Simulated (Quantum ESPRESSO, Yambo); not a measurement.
# Quasiparticle gap of TlBr (Pm-3m) in Yambo, part 3 of 3

Wanted: ground state, empty states, screening and self-energy for TlBr (Pm-3m).

Quantum ESPRESSO 7.5 and Yambo 5.3.0; PBE and many-body steps on it, plane waves. Known limits of the many-body steps: not at the basis limit; no spin-orbit coupling; coarse k mesh.

So far. Step 3 (Bands along the symmetry lines): The gap is 1.864 eV, as in the run before at this level. Step 4 (Empty states on the mesh, 4×4×4 mesh, 111 bands): On this mesh the gap is 1.864 eV.

## (6) Screening and self-energy, 4×4×4 mesh, 111 bands, screening to 149.7 eV

G0W0 replaces the xc potential by the self-energy, built once from these orbitals. Only a window of levels is corrected, while the sums run over the empty bands that the input names.

This step: G0W0 on PBE, plane waves, norm-conserving pseudopotentials.

The input, gw1.in:

```
HF_and_locXC
gw0
dyson
ppa
em1d
rim_cut
RandQpts= 1000000
RandGvec= 1 RL
EXXRLvcs= 76 Ry
VXCRLvcs= 304 Ry
Chimod= "HARTREE"
% BndsRnXp
 1 | 111 |
%
NGsBlkXp= 11 Ry
% LongDrXp
 1 | 1 | 1 |
%
% GbndRnge
 1 | 111 |
%
DysSolver= "n"
ExtendOut
PPAPntXp= 27.21138 eV
% QPkrange
 1 | 10 | 11 | 23 |
%
```

Started as:

```console
$ OMP_NUM_THREADS=1 mpirun -n 4 yambo -F gw1.in -J gw1 -C gw1 > gw1.log
```

Output:

```text
 Yambo, version 5.3.0

 [02] CORE Variables Setup
 =========================

  [... cell, symmetries and grids as in the set-up ...]

  [02.05] Energies & Occupations
  ==============================

  [X] === General ===
  [X] Electronic Temperature                        :  0.000000  0.000000 [eV K]
  [X] Bosonic    Temperature                        :  0.000000  0.000000 [eV K]
  [X] Finite Temperature mode                       : no
  [X] El. density                                   :  0.60275E+24 [cm-3]
  [X] Fermi Level                                   :  7.529349 [eV]

  [X] === Gaps and Widths ===
  [X] Conduction Band Min                           :  1.864467 [eV]
  [X] Valence Band Max                              :  0.000000 [eV]
  [X] Filled Bands                                  :  19
  [X] Empty Bands                                   :   20  111
  [X] Direct Gap                                    :  1.864467 [eV]
  [X] Direct Gap localized at k                     :  3
  [X] Indirect Gap                                  :  1.864467 [eV]
  [X] Indirect Gap between kpts                     :  3  3
  [X] Last valence band width                       :  1.916830 [eV]
  [X] 1st conduction band width                     :  5.155643 [eV]

 [03] Transferred momenta grid and indexing
 ==========================================

 IBZ Q-points                                      :  10
 BZ  Q-points                                      :   64

 K/Q-points units:
 rlu = crystal or reduced units; cc = cartesian coordinates; iku = interal k-units

 Q [ 1]         [rlu]:  0.000000  0.000000  0.000000
 Q [ 2]         [rlu]:  0.000000  0.000000  0.250000
 Q [ 3]         [rlu]:  0.000000  0.000000 -0.500000
 Q [ 4]         [rlu]:  0.000000  0.250000  0.250000
 Q [ 5]         [rlu]:  0.000000  0.250000 -0.500000
 Q [ 6]         [rlu]:  0.000000 -0.500000 -0.500000
 Q [ 7]         [rlu]:  0.250000  0.250000  0.250000
 Q [ 8]         [rlu]:  0.250000  0.250000 -0.500000
 Q [ 9]         [rlu]:  0.250000 -0.500000 -0.500000
 Q [10]         [rlu]: -0.500000 -0.500000 -0.500000

 [04] Coloumb potential Random Integration (RIM)
 ===============================================

  [04.01] RIM initialization
  ==========================

  * Diagonal components only detected *

  8 x (sBL volume)        :  0.072879 [a.u.]
  sBZ random points       :  1000000
  Points outside the sBZ  :   7992674
  RL volume               :  0.583034 [a.u.]
  Integrated volume       :  0.583568 [a.u.]

  [04.02] RIM integrals
  =====================

  Gamma point sphere radius             :  0.075768 [a.u.]
  Points outside the sphere             :   799758
  [Int_sBZ(q=0) 1/q^2]*(Vol_sBZ)^(-1/3) =:  7.677921
                                 should be <:  7.795600

  Summary of Coulomb integrals for non-metallic bands |Q|[au] RIM/Bare

  Q [1] 0.100000E-4 0.984904 * Q [2] 0.208852 1.050352
  Q [4] 0.295361 1.048056 * Q [7] 0.361742 1.034451
  Q [3] 0.417703 1.019613 * Q [5] 0.467007 1.017752
  Q [8] 0.511580 1.015471 * Q [6] 0.590722 1.012155
  Q [9] 0.626555 1.010963 * Q [10] 0.723483 1.008585

 [05] Dipoles
 ============

  [05.01] Setup: observables and procedures
  =========================================

 [06] Dynamic Dielectric Matrix (PPA)
 ====================================

 [WR./gw1//ndb.pp]---------------------------------------------------------------
  Brillouin Zone Q/K grids (IBZ/BZ)                :   10   64   10   64
  RL vectors                                       :   6031 [WF]
  Coulomb cutoff potential                         : none
  Electronic Temperature                           :  0.000000 [K]
  Bosonic    Temperature                           :  0.000000 [K]
  PPA    diel. fun.  energies                      : Perdew, Burke & Ernzerhof(X)+Perdew, Burke & Ernzerhof(C)
  wavefunctions                                    : Perdew, Burke & Ernzerhof(X)+Perdew, Burke & Ernzerhof(C)
  Global Gauge                                     : length
  X matrix size                                    :  257
  X band range                                     :    1  111
  X e/h energy range                               : -1.000000 -1.000000 [eV]
  X Time ordering                                  : R
  X Hxc Kernel                                     : HARTREE
  X Drude frequency                                :  0.000000  0.000000
  X poles                                          :  100.0000 [o/o]
  RL vectors in the sum                            :   6031
  [r,Vnl] included                                 : yes
  Field direction                                  :  0.577350E-5  0.577350E-5  0.577350E-5
  BZ energy Double Grid                            : no
  BZ energy DbGd points                            : 0
  BZ Q point size factor                           : -1.000000
  X Optical Averaged directions                    : none

 [07] Local Exchange-Correlation + Non-Local Fock
 ================================================

 [VXC] Plane waves :   38089
 [EXS] Plane waves :   4801

 QP @ state[ 1 ] K range:   1  10
 QP @ state[ 1 ] b range:  11  23

 [xc] Functional : Perdew, Burke & Ernzerhof(X)+Perdew, Burke & Ernzerhof(C)
 [xc] LIBXC used to calculate xc functional
  PP Number of Atomic Species                      :  2
  NLCC RL compoments                               :   38089
  PP Number of Atomic Species                      :  2
  NLCC RL compoments                               :   38089

 [xc] E_xc :  -27.31938 [Ha]
      E_xc :  -54.63876 [Ry]

  Local XC kind (lXC) : Perdew, Burke & Ernzerhof(X)+Perdew, Burke & Ernzerhof(C)
  Non-Local XC kind (nlXC) : Hartree-Fock

  Corrections @ K [1] :  [eV]
 <11|nlXC|11> = -31.04822 -0.15595E-16 <11|lXC|11> = -24.04315  0.000000
 <12|nlXC|12> = -31.04822 -0.91972E-17 <12|lXC|12> = -24.04315  0.000000
 <13|nlXC|13> = -31.49240  0.95622E-17 <13|lXC|13> = -24.46850  0.000000
 <14|nlXC|14> = -31.49238  0.46673E-17 <14|lXC|14> = -24.46850 -0.47204E-16
 <15|nlXC|15> = -31.49238 -0.24318E-17 <15|lXC|15> = -24.46850  0.000000
 <16|nlXC|16> = -15.55266  0.98021E-17 <16|lXC|16> = -12.36637  0.000000
 <17|nlXC|17> = -18.77174  0.13091E-17 <17|lXC|17> = -13.88546 -0.75527E-15
 <18|nlXC|18> = -18.77201 -0.27374E-17 <18|lXC|18> = -13.88546  0.000000
 <19|nlXC|19> = -18.77187  0.22647E-16 <19|lXC|19> = -13.88546  0.000000
 <20|nlXC|20> = -4.239406 -0.22236E-17 <20|lXC|20> = -8.545527  0.000000
[...]
Corrections @ K [2] :  [eV]
[...]
Corrections @ K [3] :  [eV]
[...]
Corrections @ K [4] :  [eV]
[...]
Corrections @ K [5] :  [eV]
[...]
[... 4 further k-points ...]
  Corrections @ K [10] :  [eV]
[...]
<19|nlXC|19> = -18.81068  0.53790E-18 <19|lXC|19> = -13.78512  0.000000
 <20|nlXC|20> = -5.383915  0.14372E-17 <20|lXC|20> = -8.827225  0.000000
 <21|nlXC|21> = -5.384014 -0.53584E-18 <21|lXC|21> = -8.827225 -0.11801E-16
 <22|nlXC|22> = -5.383925  0.32999E-17 <22|lXC|22> = -8.827226  0.18882E-15
 <23|nlXC|23> = -6.446399  0.32785E-18 <23|lXC|23> = -11.19059  0.000000

  [07.01] Hartree-Fock occupations report
  =======================================

  [Hartree-Fock] === General ===
  [Hartree-Fock] Electronic Temperature             :  0.000000  0.000000 [eV K]
  [Hartree-Fock] Bosonic    Temperature             :  0.000000  0.000000 [eV K]
  [Hartree-Fock] Finite Temperature mode            : no
  [Hartree-Fock] El. density                        :  0.60275E+24 [cm-3]
  [Hartree-Fock] Fermi Level                        :  7.529349 [eV]

  [Hartree-Fock] === Gaps and Widths ===
  [Hartree-Fock] Conduction Band Min                :  5.091795 [eV]
  [Hartree-Fock] Valence Band Max                   : -3.314796 [eV]
  [Hartree-Fock] Filled Bands                       :  19
  [Hartree-Fock] Empty Bands                        :   20  111
  [Hartree-Fock] Direct Gap                         :  8.406590 [eV]
  [Hartree-Fock] Direct Gap localized at k          :  3
  [Hartree-Fock] Indirect Gap                       :  8.406590 [eV]
  [Hartree-Fock] Indirect Gap between kpts          :  3  3
  [Hartree-Fock] Last valence band width            :  3.627588 [eV]
  [Hartree-Fock] 1st conduction band width          :  6.234436 [eV]

 [08] Dyson equation: Newton solver
 ==================================

  [08.01] G0W0 (W PPA)
  ====================

  [  GW  ] Bands range     :    1  111
  [GW/PPA] G damping       :  0.100000 [eV]

  QP @ state[ 1 ] K range:   1  10
  QP @ state[ 1 ] b range:  11  23

   Sc/G bands                                       :    1  111
   Sc/G damping                                     :  0.100000 ev
   Sc bands terminator                              : no
   Sx RL components                                 :   4801

   QP @ state[ 1 ] K range                          :   1  10
   QP @ state[ 1 ] b range                          :  11  23
   GF energies kind                                 : Perdew, Burke & Ernzerhof(X)+Perdew, Burke & Ernzerhof(C)
   GF WF`s kind                                     : Perdew, Burke & Ernzerhof(X)+Perdew, Burke & Ernzerhof(C)
   Xs energies kind                                 : Perdew, Burke & Ernzerhof(X)+Perdew, Burke & Ernzerhof(C)
   Xs WF`s kind                                     : Perdew, Burke & Ernzerhof(X)+Perdew, Burke & Ernzerhof(C)

 [11] Game Over & Game summary
```

Hardware: 4 MPI ranks of Intel Xeon 6975P-C (Granite Rapids), shared host.

Numbers from this step:

* G0W0 gap on the mesh: 3.395 eV
* starting gap on the mesh: 1.864 eV
* k of the valence top: 0, 0, -0.5
* k of the conduction bottom: 0, 0, -0.5
* least direct G0W0 gap on the computed points: 3.395 eV
* Z at the valence top: 0.8095
* Z at the conduction bottom: 0.8334

The gap on the mesh goes from 1.86 eV to 3.39 eV, a correction of +1.53 eV.

Limits: finite bands, cutoff and mesh; no spin-orbit coupling; coarse k mesh. v1 is the top filled band, c1 the lowest empty one. Levels before and after the correction, in eV, zero at the valence-band top of each column:

|  | conduction bottom | valence top |
| --- | --- | --- |
| Kohn-Sham | 1.86 | 0.00 |
| G0W0 | 3.39 | 0.00 |

```csv
,level,energy (eV)
Kohn-Sham,(0 0 -0.5) v4,-5.533
Kohn-Sham,(0 0 -0.5) v3-v2,-0.801
Kohn-Sham,(0 0 -0.5) v1,0.000
Kohn-Sham,(0 0 -0.5) c1,1.864
Kohn-Sham,(0 0 -0.5) c2-c3,5.773
Kohn-Sham,(0 0 -0.5) c4,8.021
G0W0,(0 0 -0.5) v4,-5.629
G0W0,(0 0 -0.5) v3-v2,-1.141
G0W0,(0 0 -0.5) v1,0.000
G0W0,(0 0 -0.5) c1,3.395
G0W0,(0 0 -0.5) c2-c3,7.754
G0W0,(0 0 -0.5) c4,9.776
```

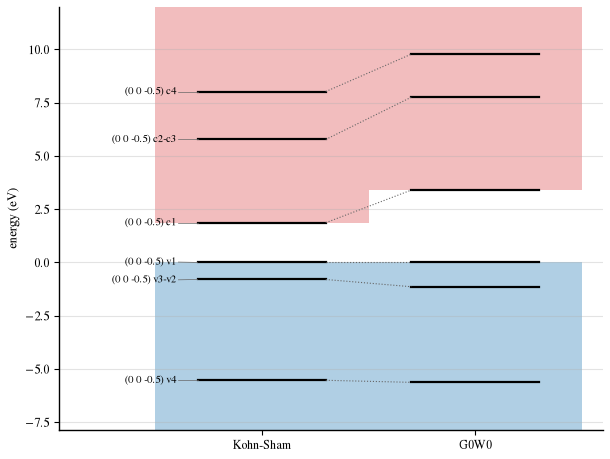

Levels before and after the correction. Shaded: valence and conduction bands.

## (7) Where the time went

Times are wall times on the hardware named with each run, good to a factor of about two.

```csv
step,time,memory (GiB)
ground state,6.8 s,0.33
bands along the symmetry lines,3.9 s,0.28
empty states on the mesh,6.6 s,0.42
```

## (8) Outcome

```json
{
 "PBE gap": "1.86 eV, direct",
 "G0W0 gap on the mesh": "3.39 eV",
 "GW settings": "4×4×4 mesh, 111 bands, screening to 149.7 eV, Godby-Needs plasmon pole",
 "known limits": "not at the basis limit; no spin-orbit coupling; coarse k mesh"
}
```

G0W0 moves the gap on the mesh from 1.86 eV to 3.39 eV (+1.53 eV), with Z of 0.81 and 0.83 at the edges. The dearest step here is «screening and self-energy». Bands and cutoff are finite, so the gap is not at the basis limit. The miss can reach some tenths of an eV and take either sign; the mesh is an error of its own. The 4×4×4 mesh is coarse for this cell, which bears on the long-range parts of exchange and screening. Where an edge is built on 6p states of lead, bismuth or thallium, scalar-relativistic gaps usually stand too wide, by a few tenths to over one eV. The many-body steps are scalar-relativistic: spin-orbit coupling is not in them.

[Paths, hosts, dates, memory and timing lines, banners, echoed tables and standing remarks are left out of the program output.]

[Logs are printed without paths, hosts, clocks, repeated set-up lines and the standing remarks that a program may print on its own settings, such as how far it seeks lower states.]

[Runs of the session that timed out or met a known fault of the program may be left out.]

[Hosts, paths, dates, database ids (printed as entryN), source tags and the programs' standing remarks are cut or masked in the printed files.]
